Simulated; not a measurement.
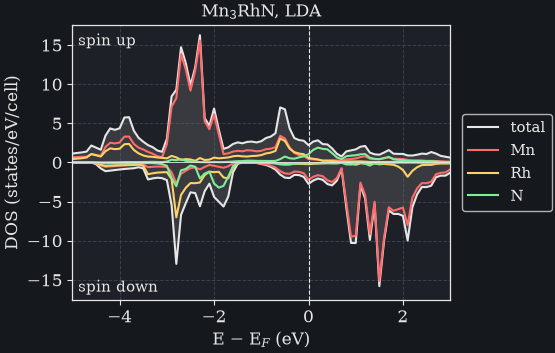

What does this figure show?

Density of states of Mn₃RhN, space group Pm-3m, 5 atoms in the cell. Level of theory: DFT LDA, scalar-relativistic, plane waves, PAW, spin-polarised, 8×8×8 k mesh, 420 eV cutoff, Gaussian smearing of 0.1 eV. Energies are counted from the Fermi level. The partial curves are projected on Löwdin-orthogonalised atomic shells. Spin-down states are drawn negative.

It is a metal. The density of states at the Fermi level is about 4.8 per eV and cell (mean within 0.25 eV), or 0.96 per atom. By projected weight, the states within 0.3 eV of the Fermi level are Mn (50 %), N (25 %) and Rh (20 %). At the Fermi level spin up gives about 2.7 and spin down about 2.1 states per eV, a polarisation (up − down)/(up + down) of about 0.1. The two spin channels differ: the cell has a net moment of 12.2 μB, with spin up in the majority.

The run may have settled in a state above the lowest, so this need not be the ground state. The cell is at −6 GPa in this functional.

The LDA single point behind this (5 atoms in its input) took 2.5 min (wall time) on one thread of Intel Xeon Platinum 8488C (Sapphire Rapids). Launch command: `dft run input.yaml --threads 1 --pin off --max-ram 2560MiB --backend cpu --events-out ev --progress --plain --runs-dir out`. The host was shared, and the program was a development build.
